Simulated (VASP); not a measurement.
# LiTi: structure and properties in VASP, part 3 of 3

Wanted: the relaxed cell of LiTi and its properties. The cell is invented: other elements were put on sites of a known structure type. It may not be a known or stable phase.

VASP 6.6.1; SCAN; plane waves and PAW (Li_sv, Ti_sv); invented cell.

So far. Step 3 (Full relaxation (SCAN)): It ends with forces that vanish by symmetry and a pressure of -0.04 GPa. Step 4 (Second relaxation): It ends with forces that vanish by symmetry and a pressure of 0.00 GPa. The volume moved by only 0.09 %, so the volume is settled. The relaxed cell has a = 4.524, c = 3.440 Å (conventional setting).

The database entry behind the starting cell differs from later determinations by our own check (about 0.2 % short), so it need not match the best structure at ambient conditions.

### 5. Density, ELF and potential (SCAN)

A single point on the relaxed cell gives a clean self-consistent state, with density, ELF and potential written out.

INCAR

```
SYSTEM = LiTi
PREC = Accurate
ENCUT = 650
EDIFF = 1E-06
NELM = 100
ISMEAR = 1
SIGMA = 0.2
LREAL = .FALSE.
ALGO = Normal
METAGGA = SCAN
LASPH = .TRUE.
NBANDS = 21
LORBIT = 11
LWAVE = .FALSE.
LCHARG = .TRUE.
ISIF = 2
LELF = .TRUE.
LVHAR = .TRUE.
```

POSCAR

```
LiTi
1.0
    4.5242456332      0.0000000023      0.0000000000
   -2.2621228079      3.9181116488      0.0000000000
    0.0000000000      0.0000000000      3.4402816606
Li Ti
2 2
Direct
    0.0000000000      0.0000000000      0.0000000000
    0.0000000000      0.0000000000      0.5000000000
    0.3333333300      0.6666666700      0.2500000000
    0.6666666700      0.3333333300      0.7500000000
```

KPOINTS

```
Automatic mesh
0
Gamma
7 7 8
0 0 0
```

Potentials, in the order of the species: Li_sv and Ti_sv (PBE family, release 64).

The run is started by

```console
mpirun -np 2 vasp_std
```

The program printed:

```text
[banner, memory and clock lines left out]
running    2 mpi-ranks, on    1 nodes
 distrk:  each k-point on    2 cores,    1 groups
 distr:  one band on    1 cores,    2 groups

 POSCAR found type information on POSCAR LiTi
 POSCAR found :  2 types and       4 ions
 [... a notice as in an earlier step ...]

 LDA part: xc-table for (None), standard interpolation
|                                                                             |
|           W    W    AA    RRRRR   N    N  II  N    N   GGGG   !!!           |
|           W    W   A  A   R    R  NN   N  II  NN   N  G    G  !!!           |
|           W    W  A    A  R    R  N N  N  II  N N  N  G       !!!           |
|           W WW W  AAAAAA  RRRRR   N  N N  II  N  N N  G  GGG   !            |
|           WW  WW  A    A  R   R   N   NN  II  N   NN  G    G                |
|           W    W  A    A  R    R  N    N  II  N    N   GGGG   !!!           |
|                                                                             |
|     The number of bands has been changed from the values supplied in        |
|     The orbitals not found in the WAVECAR file will be initialized with     |
|     random numbers, which is usually adequate. For correlated               |
|     calculations, however, you should redo the groundstate calculation.     |
|     I found NBANDS = 21. Now, NBANDS = 22.                                  |
|                                                                             |

 POSCAR, INCAR and KPOINTS ok, starting setup
 FFT: planning ... GRIDC
 FFT: planning ... GRID_SOFT
 FFT: planning ... GRID
 WAVECAR not read
 entering main loop
       N       E                     dE             d eps       ncg     rms          rms(c)
DAV:   1     0.329251488684E+03    0.32925E+03   -0.17193E+04  1760   0.187E+03
DAV:   2     0.676950830084E+00   -0.32857E+03   -0.32182E+03  1790   0.515E+02
DAV:   3    -0.420655490678E+02   -0.42742E+02   -0.41457E+02  3412   0.138E+02
DAV:   4    -0.463599168852E+02   -0.42944E+01   -0.42501E+01  2652   0.457E+01
DAV:   5    -0.466674483329E+02   -0.30753E+00   -0.30735E+00  2780   0.100E+01    0.145E+01
DAV:   6    -0.340213775990E+02    0.12646E+02   -0.49108E+01  2382   0.552E+01    0.407E+00
DAV:   7    -0.337117537855E+02    0.30962E+00   -0.28296E+00  2134   0.120E+01    0.195E+00
DAV:   8    -0.337799113248E+02   -0.68158E-01   -0.56210E-01  2544   0.549E+00    0.764E-01
DAV:   9    -0.337687438377E+02    0.11167E-01   -0.50910E-02  2448   0.168E+00    0.407E-01
DAV:  10    -0.337713544765E+02   -0.26106E-02   -0.45024E-03  2486   0.643E-01    0.230E-01
DAV:  11    -0.337714735890E+02   -0.11911E-03   -0.72911E-03  2280   0.612E-01    0.682E-02
DAV:  12    -0.337718879640E+02   -0.41437E-03   -0.55289E-04  2524   0.182E-01    0.252E-02
DAV:  13    -0.337722206686E+02   -0.33270E-03   -0.53920E-05  2444   0.698E-02    0.226E-02
DAV:  14    -0.337724572409E+02   -0.23657E-03   -0.55681E-05  2668   0.523E-02    0.669E-03
DAV:  15    -0.337725212229E+02   -0.63982E-04   -0.54719E-06  2160   0.174E-02    0.309E-03
DAV:  16    -0.337725506934E+02   -0.29471E-04   -0.18931E-06  1594   0.106E-02    0.520E-04
DAV:  17    -0.337725517231E+02   -0.10297E-05   -0.22583E-07  1000   0.424E-03    0.238E-04
DAV:  18    -0.337725520015E+02   -0.27838E-06   -0.97225E-08   946   0.245E-03
   1 F= -.33772552E+02 E0= -.33775068E+02  d E =0.754889E-02
```

It took 5 min on 2 MPI ranks of AMD EPYC 7R43, shared host; peak memory 0.32 GiB.

OUTCAR, selected parts (step 5):

```text
   k-points           NKPTS =     40   k-points in BZ     NKDIM =     40   number of bands    NBANDS=     22

   NELECT =      30.0000    total number of electrons

 E-fermi :   5.3213

 k-point     1 :       0.0000    0.0000    0.0000
  band No.  band energies     occupation
    ...
     10     -29.1957      2.00000
     11       0.0350      2.00000
     12       4.0105      2.00000
     13       4.0106      2.00000
     14       4.2017      2.00000
     15       5.9851     -0.00003
     16       5.9851     -0.00003
     17       6.3362     -0.00000
     18       6.3363     -0.00000
     19       6.9026     -0.00000
    ...

  Total       -0.0013440     -0.0013440      0.0020629     -0.0000000      0.0000000      0.0000000
  in kB       -0.0353101     -0.0353101      0.0541975     -0.0000000      0.0000000      0.0000000
  external PRESSURE =      -0.0054742 kB  Pullay stress =       0.0000000 kB

 POSITION                                       TOTAL-FORCE (eV/Angst)
 -----------------------------------------------------------------------------------
      0.00000      0.00000      0.00000        -0.000000      0.000000      0.000000
      0.00000      0.00000      1.72014        -0.000000      0.000000      0.000000
     -0.00000      2.61207      0.86007         0.000000     -0.000000     -0.000000
      2.26212      1.30604      2.58021        -0.000000      0.000000      0.000000
 -----------------------------------------------------------------------------------
    total drift:                                0.000000     -0.000000     -0.000000

  FREE ENERGIE OF THE ION-ELECTRON SYSTEM (eV)
  ---------------------------------------------------
  free  energy   TOTEN  =       -33.7725520015 eV

  energy  without entropy=      -33.7801008953  energy(sigma->0) =      -33.77506830

[... 8 parts as in an earlier step ...]

[... 8 further parts left out ...]
```

This step gave:

```yaml
scf_cycles: 18
bands: 22
pressure: -5.47e-4 GPa
```

Valence electrons inside each PAW sphere by angular momentum. Sphere charges, by row:

```
atom  s (e)  p (e)  d (e)  tot (e)
 Li1  2.063  0.064      0    2.127
 Li2  2.063  0.064      0    2.127
 Ti3   2.21  6.101  1.706    10.02
 Ti4   2.21  6.101  1.706    10.02
```

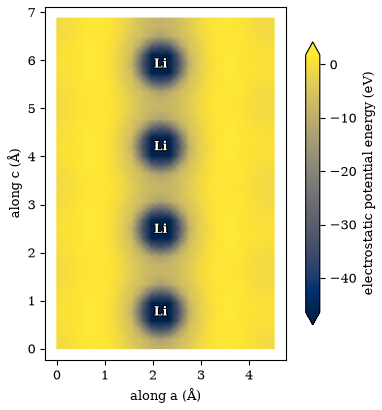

Electrostatic potential energy in the ac plane at fractional y = 0.000, with atoms of Li within 0.2 Å of it. With pseudopotentials it is smooth inside the atoms' cores, unlike the true potential. The map starts off the cell's origin, so that atoms lie inside it.

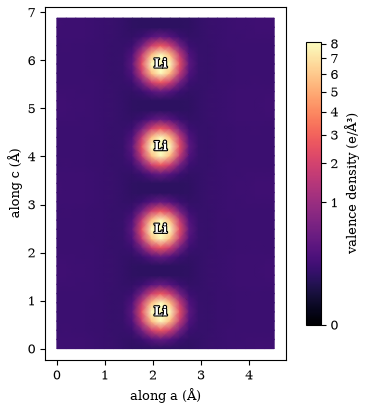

Valence density in the ac plane at fractional y = 0.000, with atoms of Li within 0.2 Å of it. It is the smooth field of the valence electrons, not physical close to the nuclei. The map starts off the cell's origin, so that atoms lie inside it. The colour scale is stretched toward low values.

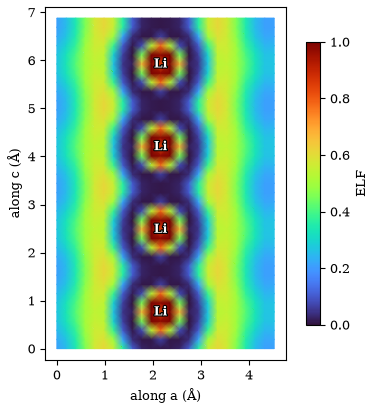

ELF in the ac plane at fractional y = 0.000, with atoms of Li within 0.2 Å of it. It is the smooth field of the valence electrons, not physical close to the nuclei. The map starts off the cell's origin, so that atoms lie inside it.

In this run the pressure is 0.00 GPa, small enough to go on.

### 6. Bands along the symmetry lines (SCAN)

Levels along the symmetry lines show where the bands peak and cross; KPOINTS_OPT computes them in the converged potential.

INCAR

```
SYSTEM = LiTi
PREC = Accurate
ENCUT = 650
EDIFF = 1E-06
NELM = 100
ISMEAR = 1
SIGMA = 0.2
LREAL = .FALSE.
ALGO = Normal
METAGGA = SCAN
LASPH = .TRUE.
NBANDS = 29
LORBIT = 11
LWAVE = .FALSE.
LCHARG = .FALSE.
KPAR = 2
```

POSCAR is that of step 5.

KPOINTS is that of step 5.

KPOINTS_OPT

```
Line mode
16
Line-mode
Reciprocal
  0.00000000   0.00000000   0.00000000 GAMMA
  0.50000000   0.00000000   0.00000000 M

  0.50000000   0.00000000   0.00000000 M
  0.33333333   0.33333333   0.00000000 K

  0.33333333   0.33333333   0.00000000 K
  0.00000000   0.00000000   0.00000000 GAMMA

  0.00000000   0.00000000   0.00000000 GAMMA
  0.00000000   0.00000000   0.50000000 A

  0.00000000   0.00000000   0.50000000 A
  0.50000000   0.00000000   0.50000000 L

  0.50000000   0.00000000   0.50000000 L
  0.33333333   0.33333333   0.50000000 H

  0.33333333   0.33333333   0.50000000 H
  0.00000000   0.00000000   0.50000000 A

  0.50000000   0.00000000   0.50000000 L
  0.50000000   0.00000000   0.00000000 M

  0.33333333   0.33333333   0.00000000 K
  0.33333333   0.33333333   0.50000000 H
```

The run is started by

```console
mpirun -np 2 vasp_std
```

The program printed:

```text
[... set-up lines as in an earlier step ...]
 entering main loop
       N       E                     dE             d eps       ncg     rms          rms(c)
DAV:   1     0.353021613247E+03    0.35302E+03   -0.15706E+04  2320   0.141E+03
DAV:   2     0.160337800819E+01   -0.35142E+03   -0.33827E+03  2335   0.423E+02
DAV:   3    -0.426625324455E+02   -0.44266E+02   -0.42846E+02  3945   0.113E+02
DAV:   4    -0.464441653655E+02   -0.37816E+01   -0.36626E+01  3225   0.347E+01
DAV:   5    -0.466733194250E+02   -0.22915E+00   -0.22888E+00  3316   0.707E+00    0.145E+01
DAV:   6    -0.341137477972E+02    0.12560E+02   -0.21301E+01  3038   0.419E+01    0.490E+00
DAV:   7    -0.337332221550E+02    0.38053E+00   -0.20957E+00  2860   0.102E+01    0.185E+00
DAV:   8    -0.338097258505E+02   -0.76504E-01   -0.47819E-01  2957   0.510E+00    0.147E+00
DAV:   9    -0.337713192076E+02    0.38407E-01   -0.75808E-02  2824   0.248E+00    0.508E-01
DAV:  10    -0.337713744649E+02   -0.55257E-04   -0.12080E-02  2999   0.941E-01    0.169E-01
DAV:  11    -0.337712664830E+02    0.10798E-03   -0.19800E-03  2962   0.314E-01    0.625E-02
DAV:  12    -0.337724240744E+02   -0.11576E-02   -0.66117E-04  2872   0.194E-01    0.413E-02
DAV:  13    -0.337722203222E+02    0.20375E-03   -0.12703E-04  3615   0.807E-02    0.203E-02
DAV:  14    -0.337723065590E+02   -0.86237E-04   -0.16802E-05  3413   0.251E-02    0.140E-02
DAV:  15    -0.337724915191E+02   -0.18496E-03   -0.20365E-05  2987   0.331E-02    0.316E-03
DAV:  16    -0.337725134757E+02   -0.21957E-04   -0.11809E-06  2359   0.888E-03    0.823E-04
DAV:  17    -0.337725534966E+02   -0.40021E-04   -0.71339E-07  2069   0.592E-03    0.453E-04
DAV:  18    -0.337725503268E+02    0.31699E-05   -0.49673E-08  1370   0.170E-03    0.189E-04
DAV:  19    -0.337725514645E+02   -0.11377E-05   -0.19177E-08  1340   0.968E-04    0.156E-04
DAV:  20    -0.337725534314E+02   -0.19669E-05   -0.93950E-09  1355   0.661E-04    0.523E-05
DAV:  21    -0.337725532735E+02    0.15788E-06   -0.41801E-09  1330   0.396E-04
   1 F= -.33772553E+02 E0= -.33775070E+02  d E =0.754898E-02
 Start KPOINTS_OPT (optional k-point list driver)
k-point batch [1-40\144]
       N       E                     dE             ncg
DAV:   1    -0.117900025137E+05   -0.36797E+05     2320
DAV:   2    -0.260452165147E+05   -0.14255E+05     2330
DAV:   3    -0.278749061683E+05   -0.18297E+04     3762
DAV:   4    -0.280221952352E+05   -0.14729E+03     3188
DAV:   5    -0.280318213617E+05   -0.96261E+01     3142
DAV:   6    -0.280319877917E+05   -0.16643E+00     3127
DAV:   7    -0.280319939950E+05   -0.62033E-02     3314
DAV:   8    -0.280319941404E+05   -0.14533E-03     2921
DAV:   9    -0.280319941453E+05   -0.49340E-05     2127
DAV:  10    -0.280319941456E+05   -0.25760E-06     1755
[...]
k-point batch [121-144\144]
       N       E                     dE             ncg
DAV:   1     0.108552655212E+05   -0.31228E+05     1392
DAV:   2     0.231202729135E+04   -0.85432E+04     1397
DAV:   3     0.126532879950E+04   -0.10467E+04     2238
DAV:   4     0.114404402382E+04   -0.12128E+03     1953
DAV:   5     0.113865446511E+04   -0.53896E+01     1855
DAV:   6     0.113855814959E+04   -0.96316E-01     1907
DAV:   7     0.113855461180E+04   -0.35378E-02     1905
DAV:   8     0.113855454959E+04   -0.62207E-04     1926
DAV:   9     0.113855454786E+04   -0.17316E-05     1222
DAV:  10     0.113855454774E+04   -0.12429E-06     1016
```

Wall time 16 min (2 MPI ranks); peak memory 0.53 GiB; 32 min of CPU time.

Parts of OUTCAR (step 6):

```text
   k-points           NKPTS =     40   k-points in BZ     NKDIM =     40   number of bands    NBANDS=     29

   NELECT =      30.0000    total number of electrons

 E-fermi :   5.3213

 k-point     2 :       0.1429    0.0000    0.0000
  band No.  band energies     occupation
    ...
     10     -29.2009      2.00000
     11       0.2017      2.00000
     12       3.9638      2.00000
     13       4.1466      2.00000
     14       4.2400      2.00000
     15       5.8910     -0.00042
     16       6.0107     -0.00001
     17       6.2584     -0.00000
     18       6.3222     -0.00000
     19       6.8420     -0.00000
    ...

  Total        0.0000003      0.0000003      0.0032165      0.0000000     -0.0000000     -0.0000000
  in kB        0.0000083      0.0000083      0.0845030      0.0000000     -0.0000000     -0.0000000
  external PRESSURE =       0.0281732 kB  Pullay stress =       0.0000000 kB

 POSITION                                       TOTAL-FORCE (eV/Angst)
 -----------------------------------------------------------------------------------
      0.00000      0.00000      0.00000         0.000000      0.000000     -0.000000
      0.00000      0.00000      1.72014         0.000000      0.000000     -0.000000
     -0.00000      2.61207      0.86007        -0.000000     -0.000000      0.000000
      2.26212      1.30604      2.58021        -0.000000      0.000000      0.000000
 -----------------------------------------------------------------------------------
    total drift:                                0.000000     -0.000000     -0.000000

  FREE ENERGIE OF THE ION-ELECTRON SYSTEM (eV)
  ---------------------------------------------------
  free  energy   TOTEN  =       -33.7725532735 eV

  energy  without entropy=      -33.7801022498  energy(sigma->0) =      -33.77506960

[... 12 parts as in an earlier step ...]

[... 4 further parts left out ...]
```

This step gave:

| Quantity | Value |
| --- | --- |
| SCF cycles | 21 |
| bands | 29 |
| pressure | 0.002817 GPa |

Electronic bands along the path, in eV, zero at the Fermi level; # counts the bands kept:

```
    point     #2     #3     #4     #5     #6    #7    #8    #9
        Γ  -1.31  -1.31  -1.12   0.66   0.66  1.01  1.01  1.58
        M  -2.30  -1.18  -0.29   0.67   0.85  0.86  0.89  1.00
        K  -3.00  -1.66   0.25   0.25   0.56  0.96  1.41  1.41
        Γ  -1.31  -1.31  -1.12   0.66   0.66  1.01  1.01  1.58
        A  -2.46  -0.92  -0.92  -0.92  -0.92  2.28  2.28  2.28
        L  -1.78  -0.36  -0.36  -0.26  -0.26  0.99  0.99  1.25
        H  -1.39  -0.81  -0.81  -0.25  -0.25  0.86  0.86  1.70
        A  -2.46  -0.92  -0.92  -0.92  -0.92  2.28  2.28  2.28
jump to L  -1.78  -0.36  -0.36  -0.26  -0.26  0.99  0.99  1.25
        M  -2.30  -1.18  -0.29   0.67   0.85  0.86  0.89  1.00
jump to K  -3.00  -1.66   0.25   0.25   0.56  0.96  1.41  1.41
        H  -1.39  -0.81  -0.81  -0.25  -0.25  0.86  0.86  1.70
```

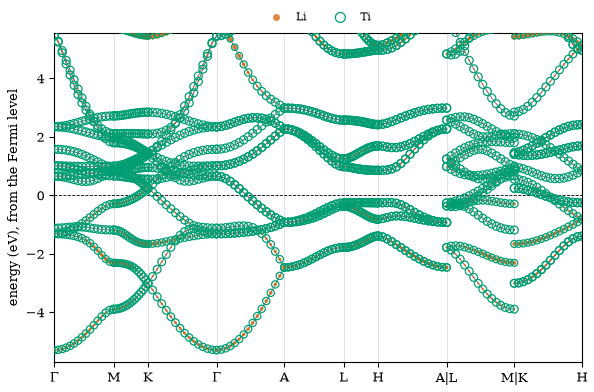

Electronic bands along the path; dots are coloured as in the legend, and their area grows with the weight.

There is no gap at this level.

Of the bands kept, 3 cross the Fermi level on this path.

### 7. Summary of results

* relaxed volume: 15.25 Å³/atom
* relaxed conventional cell a, b, c: 4.524, 4.524, 3.440 Å; angles 90.0, 90.0, 120.0°
* space group after relaxing, within 0.02 Å: P6_3/mmc (No. 194)
* band gap: none, a metal

What this shows: With SCAN, LiTi relaxes to 15.25 Å³/atom in space group P6_3/mmc (held by the symmetry of the run) and comes out as a metal. Bands along the symmetry lines (SCAN): Of the bands kept, 3 cross the Fermi level on this path. No search among competing phases was made. All values are for a static lattice at zero temperature.

[Lines on the potential files, build, host, timing and source positions are cut from VASP's logs without a mark.]

[Logs are printed without paths, hosts, clocks, repeated set-up lines and the standing remarks that a program may print on its own settings, such as how far it seeks lower states.]

[Hosts, paths, dates, database ids (printed as entryN), source tags and the programs' standing remarks are cut or masked in the printed files.]

[A measured line is paired with the nearest computed mode of its activity, which favours agreement.]

[In band tables of VASP the shares of atoms and orbitals are scaled to a sum of 1 inside the atoms' spheres.]
